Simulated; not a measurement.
# Te2Mo (2H monolayer): band gap by G0W0 on PBE

Wanted: the fundamental gap of Te2Mo (2H monolayer) with a many-body correction, and what it costs.

Program: an electronic-structure code. Level of theory: PBE, then G0W0 on it, plane waves, PAW. Results are calculated unless marked as measured.

**Experimental background.**

- Gap 1.175 eV: optical gap, A:1s exciton energy at zero field; optical transmission; 4 K; monolayer (exfoliated monolayer encapsulated in hBN) (“Revealing exciton masses and dielectric properties of monolayer semiconductors with high magnetic fields”, 2019, pmc:6744484).

- Gap 1.352 ± 0.003 eV: free-particle direct gap at K; magneto-absorption of Rydberg excitons; 4 K; monolayer (exfoliated monolayer encapsulated in hBN; kappa assumed 4.4) (“Revealing exciton masses and dielectric properties of monolayer semiconductors with high magnetic fields”, 2019, pmc:6744484).

- Gap 1.9 eV: quasiparticle gap from dI/dV spectrum; scanning tunneling spectroscopy; 9 K; monolayer (MBE-grown monolayer on HOPG, 1H domain) on HOPG (“Electronic Janus lattice and kagome-like bands in coloring-triangular MoTe2 monolayers”, 2023, pmc:10562484).

- Gap 1.1 eV: direct optical gap (A exciton) from PL; photoluminescence; 300 K; monolayer (exfoliated monolayer on 90 nm SiO2/Si) on SiO2/Si (“Direct versus indirect band gap emission and exciton-exciton annihilation in atomically thin molybdenum ditelluride (MoTe2)”, 2016, arxiv:1602.03071).

## 1. The structure

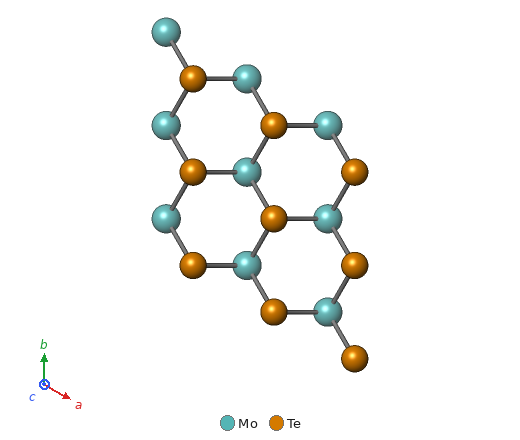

Start, viewed from above; molybdenum teal, tellurium orange. 3×3×1 cells are drawn.

The cell holds 3 atoms: 1 Mo and 2 Te. Its edges and angles: a = 3.961 Å, b = 3.961 Å, c = 34.900 Å, α = 90.0°, β = 90.0°, γ = 120.0°. Vacuum lies along c.

The start is a generated structure, not a measured one. Spin-orbit coupling is left out unless a step names it. The default PAW set here is soft_2. Its files were made with PBE. The Coulomb interaction is cut off across the vacuum.

## 2. Relaxing the structure

Gaps follow bond lengths, so the structure is brought to rest first.

This step: DFT, PBE, plane waves, PAW.

input.yaml

```yaml
crystal:
  lattice:
    - [3.96064994, 0.0, 0.0]
    - [-1.98032497, 3.4300234635, 0.0]
    - [0.0, 0.0, 34.9]
  atoms:
    - { symbol: Mo, position: [0.3333333333, 0.6666666667, 0.5] }
    - { symbol: Te, position: [0.6666666667, 0.3333333333, 0.5554024539] }
    - { symbol: Te, position: [0.6666666667, 0.3333333333, 0.4445975461] }
  periodic: [true, true, false]
kpoints:
  mp_grid: { grid: [6, 6, 1] }
hamiltonian:
  xc: pbe
scf:
  occupations: { method: fermi_dirac, width: 0.02 }
relax:
  f_tol: 0.01
  max_steps: 100
  cell: {}
```

The run is started by

```sh
> dft run input.yaml --threads 3 --pin off --max-ram 92160MiB --backend cuda --events-out ev --progress --plain --runs-dir out --devices 1 --max-vram 13GiB
```

Numbers of over 12 decimals in the logs are rounded to 6 here.

What it wrote:

```text
GPUs: using 1 of 1 available (devices: 1).
Engine: dft, x86_64-unknown-linux-gnu
Pseudopotentials: kind: paw
Pseudopotential: Mo, paw, valence charge 14, recommended cutoff 420 eV (normal), Mo.paw
Pseudopotential: Te, paw, valence charge 16, recommended cutoff 420 eV (normal), Te.paw
Functional definition: PBE
  parameter kappa = 0.804
  parameter beta = 0.066725
  exchange = pbe_x(kappa = kappa, mu = beta*pi^2/3)
  correlation = pbe_c(beta = beta)
device memory: the entry about to start is reckoned to put 3.7 GiB on a device that reports 52.1 GiB free (of which the cap on the GPU budget leaves the run 13.0 GiB)
GPU FFT provider: cuFFT
GPU libraries: cuBLAS 13.8.2, cuFFT 12.4.0, cuSOLVER 12.3.4
Crystal: 3 atoms, lattice volume = 474.121 Å³
Basis set: ecut = 420 eV, 9357 PW (Γ), exchange–correlation on 54×54×480 points (8 copies of the dense FFT grid, shifted against one another)
Bands: 28, of which v1, the nominal top of the filled ones, is band 23 counted from 1 (22 counted from 0)
Symmetry: 12 space group operations
Space group: P-6m2 (ITA 187), of the structure as read, at distance tolerance 7.8e-5 Å
k-points: 7 of 36 (time reversal used)
Non-local potential: Mo, projectors of the file, l = 0: 3, l = 1: 2, l = 2: 2, l = 3: 1
Non-local potential: Te, projectors of the file, l = 0: 2, l = 1: 2, l = 2: 2, l = 3: 2
PAW form: soft (Blöchl's): semilocal exchange-correlation on the pseudo side does not see the compensation charge
PAW one-centre angular grid: Mo, 590 points (default); XC on 64 Gauss nodes
PAW one-centre angular grid: Te, 590 points (default); XC on 64 Gauss nodes
Initial density: superposition of atomic densities (neutral atoms: chi_scale 0, normalization atom), corrected by the library's trained network
Initial wavefunctions: pseudopotential atomic-orbital guess
GPU buffer pool allocated for 174960 grid points (all kernels)
GPU transforms: local potential and band sums: pruned to the plane-wave sphere, on 25×27×240
Functional: x = pbe(κ = 0.804, μ = 0.219515), c = pbe(β = 0.066725)
SCF iter   1: F=—  HF=-18915.360967 eV  |F-HF|=—  |Δ(HF+E_count)|=         —  Δρ=1.97e-3  dr2=1.99e-2  ethr=1.77e-3  ⟨swp⟩=15.0  Hψ=1289  notcnv=0
preconditioner: auto → Resta (q_TF=auto, 1.849 Å⁻¹)  ε∞=2.5  [insulator: Δε(μ)=0.642 eV  Ē_g=5.863 eV  σ=0.020 eV  W_gap=1.00  n_scr=38 (ndim 8)  ℏωp=7.2 eV  f_vac=0.771  D(μ)=0.00/eV (n_scr^D=0)  ε∞_Penn≈2.5  vacuum switching on, ρ_ref=2.5e-3 e/Å³]
SCF iter   2: F=—  HF=-18915.369979 eV  |F-HF|=—  |Δ(HF+E_count)|=   9.01e-3  Δρ=2.47e-3  dr2=9.04e-2  ethr=4.32e-5  ⟨swp⟩=4.0  Hψ=491  notcnv=0  defer=5
SCF iter   3: F=—  HF=-18915.363254 eV  |F-HF|=—  |Δ(HF+E_count)|=   6.72e-3  Δρ=7.98e-4  dr2=3.28e-3  ethr=4.32e-5  ⟨swp⟩=3.0  Hψ=296  notcnv=0  defer=5
SCF iter   4: F=—  HF=-18915.364842 eV  |F-HF|=—  |Δ(HF+E_count)|=   1.59e-3  Δρ=2.09e-4  dr2=2.41e-4  ethr=7.12e-6  ⟨swp⟩=2.1  Hψ=268  notcnv=0  defer=5
SCF iter   5: F=—  HF=-18915.365012 eV  |F-HF|=—  |Δ(HF+E_count)|=   1.70e-4  Δρ=3.64e-5  dr2=3.26e-6  ethr=5.24e-7  ⟨swp⟩=2.6  Hψ=341  notcnv=0  defer=5
SCF iter   6: F=—  HF=-18915.365111 eV  |F-HF|=—  |Δ(HF+E_count)|=   9.91e-5  Δρ=7.71e-6  dr2=5.29e-7  ethr=7.09e-9  ⟨swp⟩=3.0  Hψ=405  notcnv=0  defer=5
SCF iter   7: F=-18915.365111 eV  HF=-18915.365111 eV  |F-HF|=7.95e-8  |Δ(HF+E_count)|=   3.95e-7  Δρ=1.83e-6  dr2=1.68e-8  ethr=2.17e-10  ⟨swp⟩=6.9  Hψ=795  notcnv=0
SCF 1 converged in 7 iterations: F = -18915.365111 eV  dr2 = 1.68e-8
  greatest PAW one-centre occupation: 0.998 electrons in one spin orbital (limit 2), on the Mo atom at site 0 (counted from 0), in its partial waves of l = 0
relax step   1: F+E_penalty+E_count = -18915.36511132 eV  Δ(F+E_penalty+E_count) = +0.000e0 eV  max|allowed force component| = 2.232e0 eV/Å  Δτ_max = 0.0000 Å  P = -9.895 N/m  Ω = 474.121 Å³  fix = [c, alpha, beta]  reactions: c -0.000 N/m  (7 SCF iters, dr2 threshold 1.00e-7 eV, accepted)
[...]
relax step   2: F+E_penalty+E_count = -18916.12617698 eV  Δ(F+E_penalty+E_count) = -7.611e-1 eV  max|allowed force component| = 5.152e-1 eV/Å  Δτ_max = 0.1927 Å  P = -7.677 N/m  Ω = 461.893 Å³  energy of the carried Pulay correction = +3.270e-4 eV  fix = [c, alpha, beta]  reactions: c -0.000 N/m  (8 SCF iters, dr2 threshold 3.00e-7 eV, accepted)
[...]
relax step   3: F+E_penalty+E_count = -18916.56900752 eV  Δ(F+E_penalty+E_count) = -4.428e-1 eV  max|allowed force component| = 6.038e-1 eV/Å  Δτ_max = 0.0316 Å  P = -2.977 N/m  Ω = 417.700 Å³  energy of the carried Pulay correction = +1.584e-3 eV  fix = [c, alpha, beta]  reactions: c -0.000 N/m  (8 SCF iters, dr2 threshold 3.00e-7 eV, accepted)
[...]
relax step   4: F+E_penalty+E_count = -18916.72474017 eV  Δ(F+E_penalty+E_count) = -1.557e-1 eV  max|allowed force component| = 3.346e-2 eV/Å  Δτ_max = 0.1080 Å  P = +0.985 N/m  Ω = 375.342 Å³  energy of the carried Pulay correction = +2.912e-3 eV  fix = [c, alpha, beta]  reactions: c +0.000 N/m  (7 SCF iters, dr2 threshold 3.00e-7 eV, accepted)
[...]
relax step   5: F+E_penalty+E_count = -18916.72969382 eV  Δ(F+E_penalty+E_count) = -4.954e-3 eV  max|allowed force component| = 3.568e-2 eV/Å  Δτ_max = 0.0081 Å  P = -0.209 N/m  Ω = 382.993 Å³  energy of the carried Pulay correction = +2.662e-3 eV  fix = [c, alpha, beta]  reactions: c -0.000 N/m  (6 SCF iters, dr2 threshold 3.00e-7 eV, accepted)
[...]
relax step   6: F+E_penalty+E_count = -18916.72995431 eV  Δ(F+E_penalty+E_count) = -2.605e-4 eV  max|allowed force component| = 4.423e-3 eV/Å  Δτ_max = 0.0013 Å  P = +0.003 N/m  Ω = 381.979 Å³  energy of the carried Pulay correction = +2.695e-3 eV  fix = [c, alpha, beta]  reactions: c +0.000 N/m  (5 SCF iters, dr2 threshold 7.96e-8 eV, accepted)
[...]
relax step   7: F+E_penalty+E_count = -18916.72775878 eV  Δ(F+E_penalty+E_count) = +2.196e-3 eV  max|allowed force component| = 5.130e-3 eV/Å  Δτ_max = 0.0000 Å  P = -0.007 N/m  Ω = 381.979 Å³  fix = [c, alpha, beta]  reactions: c -0.000 N/m  stress off target by 6.65e-3 N/m on what of the cell is left free  SCF on the basis re-selected at this cell (its energy is not comparable with the rows above)  (8 SCF iters)
basis re-selected at this cell: Δ(F+E_penalty+E_count) = +2.196e-3 eV, ΔP = -0.010 N/m vs the last step (what re-selecting the basis moved, of the pressure what is left beyond the Pulay correction that the steps carried, after the strain that the cell walked since its last selection, with what the two solves' SCF thresholds leave and, on support functions, any second-order correction that the steps lacked; it is no measure of the basis error at this ecutwfc). The dense FFT grid was sized anew with the basis: this SCF ran on 24×24×240 points, the steps before it on 27×27×240, so part of this shift can come from that change (see relax.cell in the input reference). [rest of the remark cut]
SCF converged after 8 iterations
Free energy (F): -18916.727759 eV
Harris-Foulkes:  -18916.727759 eV  (|F-HF|=2.55e-11)
Internal energy: -18916.727759 eV  (E = F + TS)
E sigma→0 (E₀):  -18916.727759 eV
Fermi energy:    -4.330940 eV
--- Per-component energies (eV) ---
  E_band       = -1360.390191
  E_kinetic    = 802.737279
  E_local      = -123816.158160  (includes V_loc(G=0)·N_el)
  E_nonlocal   = -476.426005
  E_hartree    = 61735.898885
  E_xc         = -431.955023
  E_vxc        = -437.158203  (∫ρ·V_xc dr)
  E_paw        = -12526.921352  (= ΣΔE_a)
  E_vpaw       = -905.182340  (= ΣTr[D̂ρ^β])
  E_aug_tail   = -0.000323  (compensation charges beyond the density's cutoff)
  E_ewald      = 55796.096941
  E_smearing   = -0.000000  (= −TS)
  E_closure    = -0.000000  (closes the sum)
  Σ components = -18916.727759   (vs F -18916.727759, Δ=0.00e0)
--- Forces (eV/Å), atoms counted from 1 ---
  atom   1  Mo    -0.00000000     0.00000000     0.00000000
  atom   2  Te    -0.00000000    -0.00000000     0.00513010
  atom   3  Te     0.00000000    -0.00000000    -0.00513010
  max |Σ_I F_I| component: 9.25e-18 eV/Å
--- 2D stress c σ (N/m, compression-positive) ---
       -0.006650       0.000000       0.000000
        0.000000      -0.006650       0.000000
        0.000000       0.000000       0.000000
  P = ½ c Tr σ = -0.0067 N/m
--- Band table (eV; the first three rows and the last of 7) ---
  k-point 0: bands = [... 19 lower, -6.5070, -5.7419, -5.7419, -5.3210, -1.8307 (-1.8307°), -1.8307 (-1.8307°), -1.5599, -1.5599, ... 1 higher]
  k-point 1: bands = [... 19 lower, -6.2123, -6.1751, -5.6903, -5.4124, -2.9222, -2.7124, -2.2284, -1.5707, ... 1 higher]
  k-point 2: bands = [... 19 lower, -6.8534, -6.3087, -5.8118, -5.5526, -3.3997, -3.1479, -2.2458, -1.2994, ... 1 higher]
  k-point 6: bands = [... 19 lower, -7.7808, -7.7766, -6.5926, -4.8689, -3.7929, -2.9902, -2.3717, -0.8677, ... 1 higher]
  ° read free of the cell's end (the report's vacuum.weakly_bound_levels)
--- Relaxed structure (6 steps of the walk, 6 accepted, 1 SCFs on fresh bases) ---
  F+E_penalty+E_count = -18916.72775878 eV   max|allowed force component| = 5.130e-3 eV/Å   (the final SCF, on the basis selected at the relaxed cell)
  cell:  # Å, volume = 381.9791 Å³
    - [3.555018, 0, 0.0]
    - [-1.777509, 3.078736, 0.0]
    - [0.0, 0.0, 34.9]
  atoms:
    - { symbol: Mo, position: [0.333333, 0.666667, 0.5] }
    - { symbol: Te, position: [0.666667, 0.333333, 0.551801] }
    - { symbol: Te, position: [0.666667, 0.333333, 0.448199] }
```

Wall time 17 s (1 × NVIDIA H100 80GB HBM3 (shared by 6 runs) with 3 threads of AMD EPYC 7R13 (Zen 3), shared host); peak memory 1.1 GiB; 21 s of CPU time.

The steps of the relaxation:

```tsv
step	energy less that of the first step (eV)	largest force component (eV/Å)	volume (Å³)
1	0.0000	2.2322	474.12
2	-0.7611	0.5152	461.89
3	-1.2039	0.6038	417.70
4	-1.3596	0.0335	375.34
5	-1.3646	0.0357	382.99
6	-1.3648	0.0044	381.98
7*	-1.3626	0.0051	381.98
```

Relaxation steps marked * repeat the geometry before them on a plane-wave basis chosen anew for their cell, so energy and pressure can jump there.

The run keeps the 12 symmetry operations that it works with, so distortions that break them were not tested.

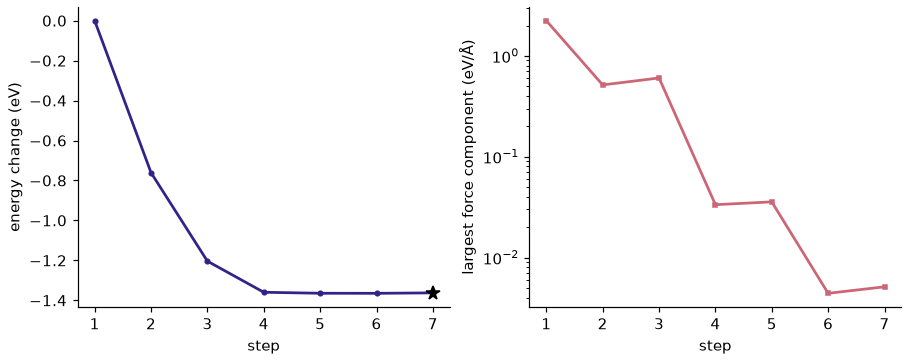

Energy and largest force along the relaxation. Stars mark steps on a basis chosen anew.

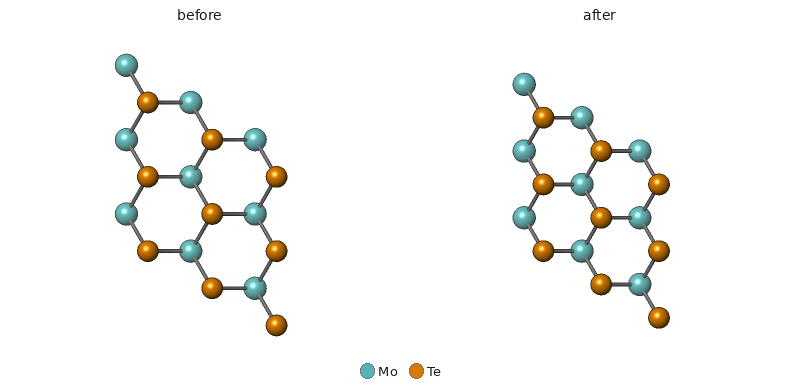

Before and after, at one scale.

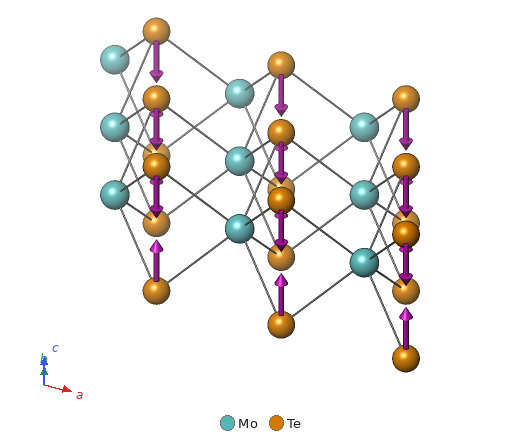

Displacements in the relaxation, exaggerated, measured against the changing cell; the longest in the cell stands for 0.13 Å. 3×3×1 cells are drawn.

```tsv
cell as run	before	after	change
a (Å)	3.961	3.555	-10.2 %
b (Å)	3.961	3.555	-10.2 %
```

The atoms that moved most (Å, along periodic axes as changes of fractional coordinates times the final cell, across vacuum about the mean position):

```tsv
atom	dx	dy	dz	length
Te3	0.000	0.000	0.126	0.126
Te2	0.000	0.000	-0.126	0.126
```

The relaxed structure:

```
Mo Te
1.0
     3.55502    0.00000    0.00000
    -1.77751    3.07874    0.00000
     0.00000    0.00000   34.90000
Mo Te
1 2
Direct
  0.33333 0.66667 0.50000
  0.66667 0.33333 0.55180
  0.66667 0.33333 0.44820
```

## 3. Bands along the symmetry lines

The cheap functional maps the bands first; the places of the edges decide which points the dearer methods must see.

The cell differs from the one that the last finished run ended in (c 34.900 → 30.400 Å).

input.yaml

```yaml
crystal:
  lattice:
    - [3.5550178363, 0.0, 0.0]
    - [-1.7775089182, 3.0787357571, 0.0]
    - [0.0, 0.0, 30.4]
  atoms:
    - { symbol: Mo, position: [0.3333333333, 0.6666666667, 0.5] }
    - { symbol: Te, position: [0.6666666667, 0.3333333333, 0.5594686411] }
    - { symbol: Te, position: [0.6666666667, 0.3333333333, 0.4405313589] }
  periodic: [true, true, false]
kpoints:
  mp_grid: { grid: [6, 6, 1] }
  band_path:
    path:
      - [0, 0, 0]
      - [0.5, 0, 0]
      - [0.3333333333333, 0.3333333333333, 0]
      - [0, 0, 0]
    npoints: 10
hamiltonian:
  xc: pbe
scf:
  occupations: { method: fermi_dirac, width: 0.02 }
  n_extra_bands: 5
output:
  eigenvalues: true
  forces: true
  stress: true
  write_density: true
  write_potential: true
  elf: true
  volumetric_format: npy
```

What it wrote:

```text
[...]
GPUs: using 1 of 1 available (devices: 1).
[...]
GPU FFT provider: cuFFT
GPU libraries: cuBLAS 13.8.2, cuFFT 12.4.0, cuSOLVER 12.3.4
Crystal: 3 atoms, lattice volume = 332.727 Å³
Basis set: ecut = 420 eV, 6407 PW (Γ), exchange–correlation on 48×48×432 points (8 copies of the dense FFT grid, shifted against one another)
Bands: 28, of which v1, the nominal top of the filled ones, is band 23 counted from 1 (22 counted from 0)
Symmetry: 12 space group operations
[...]
k-points: 7 of 36 (time reversal used)
[...]
GPU buffer pool allocated for 124416 grid points (all kernels)
[...]
SCF iter   1: F=—  HF=-18916.720097 eV  |F-HF|=—  |Δ(HF+E_count)|=         —  Δρ=2.28e-3  dr2=6.03e-3  ethr=1.77e-3  ⟨swp⟩=17.4  Hψ=1533  notcnv=0
[...]
SCF iter   7: F=-18916.727758 eV  HF=-18916.727758 eV  |F-HF|=1.17e-8  |Δ(HF+E_count)|=   4.51e-7  Δρ=1.91e-6  dr2=1.34e-8  ethr=2.17e-10  ⟨swp⟩=23.6  Hψ=2223  notcnv=0
SCF 1 converged in 7 iterations: F = -18916.727758 eV  dr2 = 1.34e-8
[...]
NSCF: frozen V_eff on 31 k-points
WARN: The output density's exchange-correlation potential varies sharply where the density is thin. Do not read a vacuum level from v_tot or v_xc, or from such a field of the output density. On a cell that repeats whose density bears no net charge and no dipole along the vacuum's axis use v_es (v_loc + v_h of the components); under efield.dipole_correction with no amplitude use v_es + v_field, which holds any externa [...]
SCF converged after 7 iterations
Free energy (F): -18916.727758 eV
[...]
Internal energy: -18916.727758 eV  (E = F + TS)
E sigma→0 (E₀):  -18916.727758 eV
Fermi energy:    -4.331129 eV
[...]
--- Forces (eV/Å), atoms counted from 1 ---
  atom   1  Mo     0.00000000    -0.00000000     0.00000000
  atom   2  Te    -0.00000000    -0.00000000     0.00510786
  atom   3  Te    -0.00000000    -0.00000000    -0.00510786
  max |Σ_I F_I| component: 1.16e-17 eV/Å
--- 2D stress c σ (N/m, compression-positive) ---
       -0.006760       0.000000       0.000000
        0.000000      -0.006760       0.000000
        0.000000       0.000000       0.000000
  P = ½ c Tr σ = -0.0068 N/m
--- Band table (eV; the first three rows and the last of 7) ---
  k-point 0: bands = [... 19 lower, -6.5071, -5.7421, -5.7421, -5.3212, -1.8309 (-1.8309°), -1.8309 (-1.8309°), -1.5601, -1.5601, ... 1 higher]
  k-point 1: bands = [... 19 lower, -6.2125, -6.1753, -5.6905, -5.4126, -2.9223, -2.7126, -2.2286, -1.5709, ... 1 higher]
  k-point 2: bands = [... 19 lower, -6.8536, -6.3089, -5.8120, -5.5528, -3.3999, -3.1481, -2.2459, -1.2996, ... 1 higher]
  k-point 6: bands = [... 19 lower, -7.7810, -7.7768, -6.5928, -4.8691, -3.7931, -2.9903, -2.3719, -0.8679, ... 1 higher]
  ° read free of the cell's end (the report's vacuum.weakly_bound_levels)
```

It took 11 s on 1 × NVIDIA H100 80GB HBM3 (shared by 6 runs) with 3 threads; peak memory 1 GiB; 9.2 s of CPU time.

Reading the cycles: dr2 is the Hartree energy of the density residual (eV), the measure of convergence; HF is the Harris–Foulkes estimate of the energy, which meets the free energy F at convergence.

This step gave:

```
filled bands                    : 23
gap                             : 1.076 eV
valence top at                  : K
conduction bottom at            : K
least direct gap                : 1.076 eV
cell height                     : 30.40 Å
thickness between outer atoms   : 3.616 Å
ionisation potential (top face) : 4.869 eV
electron affinity (top face)    : 3.793 eV
```

The gap is direct, at (0.333, 0.333, 0.000).

The electronic bands at the labelled points (eV, zero at the top of the highest nominally filled band):

```tsv
point	band 20	band 21	band 22	band 23	band 24	band 25	band 26	band 27
Γ	-1.64	-0.87	-0.87	-0.45	3.04	3.04	3.31	3.31
M	-2.27	-1.62	-0.73	-0.32	1.39	1.72	3.26	3.63
K	-2.91	-2.91	-1.72	0.00	1.08	1.88	2.50	4.00
Γ	-1.64	-0.87	-0.87	-0.45	3.04	3.04	3.31	3.31
```

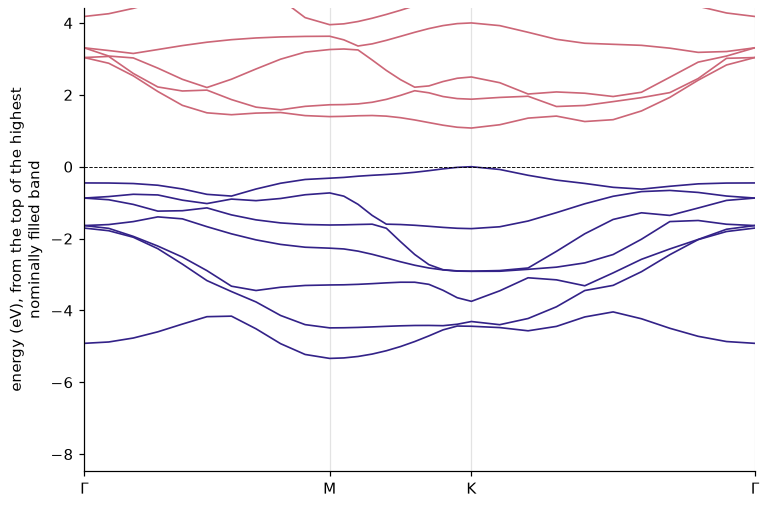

Electronic bands along the path; lines of filled and empty bands in two colours.

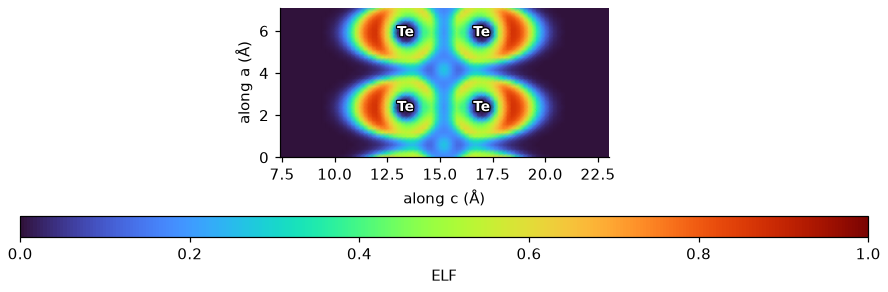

ELF in the ca plane at fractional y = 0.333, with atoms of Te within 0.2 Å of it. It is the smooth field of the valence electrons, not physical close to the nuclei. The far vacuum is left out of the map.

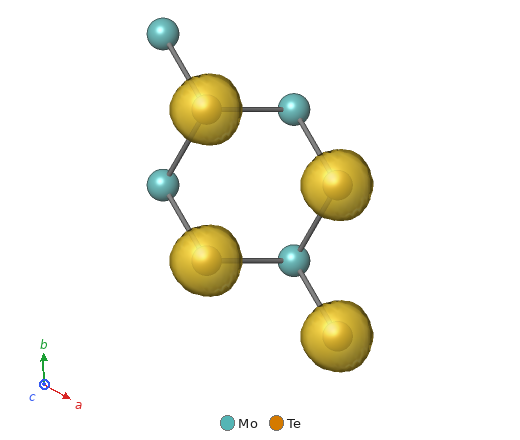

Surface of ELF = 0.79. 2×2×1 cells are drawn.

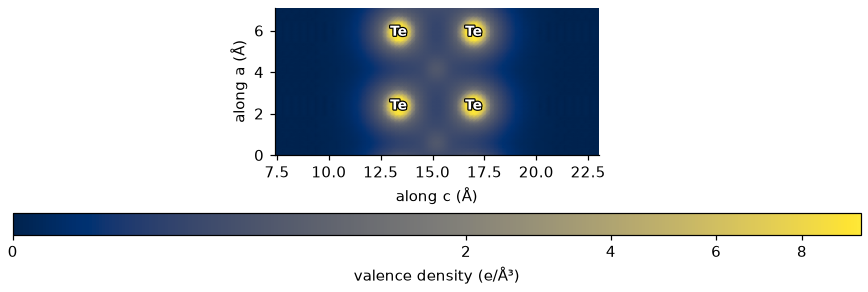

Valence density in the ca plane at fractional y = 0.333, with atoms of Te within 0.2 Å of it. It is the smooth field of the valence electrons, not physical close to the nuclei. The colour scale is stretched toward low values. The far vacuum is left out of the map.

[end of part 1 of 2]

[Paths, hosts, dates, memory and timing lines, banners, echoed tables and standing remarks are left out of the program output.]

[Logs are printed without paths, hosts, clocks, repeated set-up lines and the standing remarks that a program may print on its own settings, such as how far it seeks lower states.]

[Runs of the session that timed out or met a known fault of the program may be left out.]

[Cells called generated may have been cut or substituted from an entry of the Crystallography Open Database or the Materials Project.]

[Hosts, paths, dates, database ids (printed as entryN), source tags and the programs' standing remarks are cut or masked in the printed files.]
